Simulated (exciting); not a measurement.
# A series of single points on MoPd

System: MoPd (R-3m, 2 atoms in the cell).
Method: Kohn-Sham DFT of a periodic cell, PBEsol, all-electron LAPW+lo, shipped species files, no spin polarisation (exciting sodium).

The 7 runs differ only in the geometry, by an even scaling of the cell at fixed fractional positions. The structure derives from a Materials Project entry.

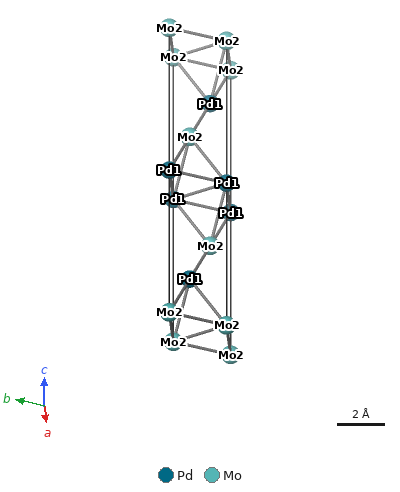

Figure 1. The structure of run 4 (ball-and-stick view of the cell 3 times as large as that of the calculation, set on its symmetry axes, seen at an oblique angle; atoms are numbered from 1 in the order of the input). An atom can appear more than once, as a periodic image.

**Input of run 4**
```
<input>
  <title>MoPd</title>
  <structure speciespath="./" tshift="false">
    <crystal scale="1.88972612463">
      <basevect>1.387667966500 0.801170474000 4.644771180700</basevect>
      <basevect>-1.387667966500 0.801170474000 4.644771180700</basevect>
      <basevect>0.000000000000 -1.602340948000 4.644771180700</basevect>
    </crystal>
    <species speciesfile="Pd.xml" rmt="2.3">
      <atom coord="0.500000000000 0.500000000000 0.500000000000"/>
    </species>
    <species speciesfile="Mo.xml" rmt="2.3">
      <atom coord="0.000000000000 0.000000000000 0.000000000000"/>
    </species>
  </structure>
  <groundstate do="fromscratch" ngridk="7 7 7" rgkmax="9" gmaxvr="14" lmaxapw="10" lmaxmat="10" lmaxvr="8" xctype="GGA_PBE_SOL" stype="Gaussian" swidth="0.00183747" nempty="18" ValenceRelativity="iora*" epsengy="1e-05" epspot="1e-05" maxscl="60" outputlevel="normal"/>
</input>
```

Command:
```bash
OMP_NUM_THREADS=1 exciting_smp
```

Lattice vectors (Å) and fractional positions of run 4:
```
   1.387668    0.801170    4.644771
  -1.387668    0.801170    4.644771
   0.000000   -1.602341    4.644771
Pd  0.500000  0.500000  0.500000
Mo  0.000000  0.000000  0.000000
```

Run 6 has the same physical settings and fractional positions; its lattice vectors (Å) are:
```
   1.405929    0.811713    4.705894
  -1.405929    0.811713    4.705894
   0.000000   -1.623427    4.705894
```

**Results, with one run withheld**

| run | volume per atom (Å³) | free energy per atom, from the lowest run given (meV) |
| --- | --- | --- |
| 1 | 14.562 | 4.33 |
| 2 | 14.872 | 0.00 |
| 3 | 15.182 | 5.68 |
| 4 | 15.492 | 20.17 |
| 5 | 15.801 | 42.61 |
| 6 | 16.111 | ? |
| 7 | 16.421 | 106.70 |

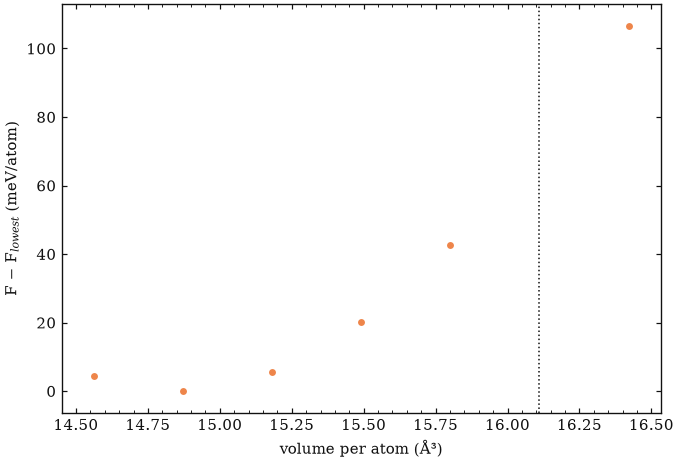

Figure 2. Free energy per atom of the runs given; the dotted line marks run 6.

Fit the runs given and predict run 6.

A cubic polynomial in V^(−2/3) (the Birch–Murnaghan form), fitted to the 6 runs given, misses them by at most 0.10 meV per atom. With x = V^(−2/3) − 0.16178 Å⁻², it reads F = 13.432 − 7103.8 x + 9.1854e+05 x² + 3.867e+06 x³ (meV per atom). At run 6 it gives 71.66 meV per atom, and the run itself gives 71.64. The fit has its minimum at 14.845 Å³ per atom, where V d²F/dV² gives 253 GPa. Cell shape and fractional positions are held, so this is the stiffness under even scaling; the relaxed bulk modulus wasn't computed.

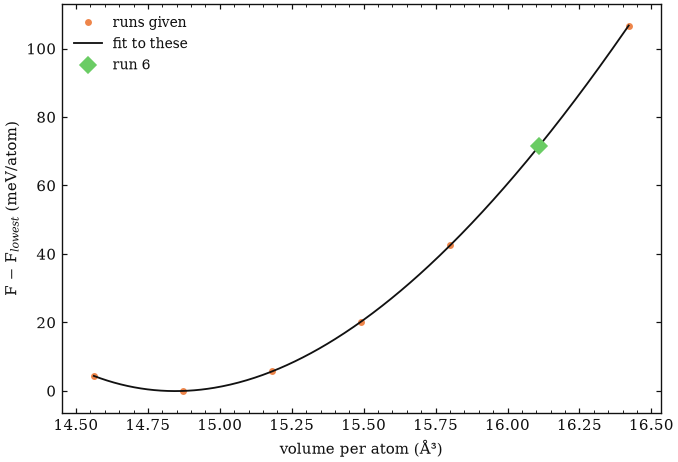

Figure 3. The fit and the withheld run.

**Some lines of the output (run 6)**
```
[...]
 DOS at Fermi energy (states/Ha/cell)       :        56.01157813
 Absolute change in total energy   (target) :  0.111595E-03  ( 0.100000E-04)
 Total energy                               :     -9092.04090347
 Fermi energy                               :         0.40509867
 DOS at Fermi energy (states/Ha/cell)       :        56.01156573
 Absolute change in total energy   (target) :  0.321696E-04  ( 0.100000E-04)
 Total energy                               :     -9092.04090610
 DOS at Fermi energy (states/Ha/cell)       :        56.01153501
 Absolute change in total energy   (target) :  0.263623E-05  ( 0.100000E-04)
 Total energy                               :     -9092.04090829
 DOS at Fermi energy (states/Ha/cell)       :        56.01153885
 Absolute change in total energy   (target) :  0.218498E-05  ( 0.100000E-04)
 Total energy                               :     -9092.04090780
 DOS at Fermi energy (states/Ha/cell)       :        56.01154508
```

Run times: 7 timed runs behind this (PBEsol equation of state; inputs of 2 atoms) took 45 to 57 s of wall time each (median 52 s), on one thread of Intel Xeon 6975P-C (Granite Rapids). The hosts were shared, so the times are rough.
